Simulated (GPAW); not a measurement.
# The Mg K edge of LiMg, by direction of the field

LiMg, hexagonal, space group P6̄m2 (No. 187); a = 3.108 Å and c = 5.025 Å. The absorbing Mg atom has six Li at 3.09 Å and six Mg at 3.11 Å as nearest neighbours. GPAW gave the spectrum, with LDA and dipole transitions into the empty bands. One of the 8 atoms of the repeated cell carries a core hole, and the excited electron sits in the lowest empty state. Each line is drawn as a Gaussian of 0.9 eV full width that widens to 3.5 eV at 25 eV.

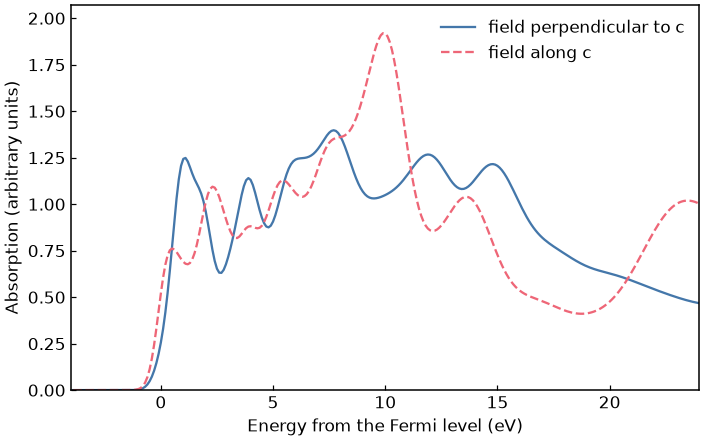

The highest maximum belongs to the field along c, at 9.9 eV; the curve for the field perpendicular to c peaks at 7.7 eV with 73 % of that height. The 1s level is round, so the dependence on direction comes from the empty p states alone. The holes repeat every 5.9 Å, close enough that they may still act on each other. Whether LiMg takes this structure at room conditions isn't tested here.

Unless a measurement is named, the values are calculated.

What the underlying runs cost (GPAW, LDA, LiMg, cutoff 500 eV), all on 4 MPI ranks of Intel Xeon Platinum 8488C (Sapphire Rapids), shared host:

| run | atoms | k-mesh | spectrum's k-mesh | empty bands | core hole | wall time |
| --- | --- | --- | --- | --- | --- | --- |
| SCF | 2 | 9×9×5 | – | – | – | 7.4 s |
| core-level spectrum | 8 | 4×4×4 | 5×5×5 | 103 | XCH | 86 s |
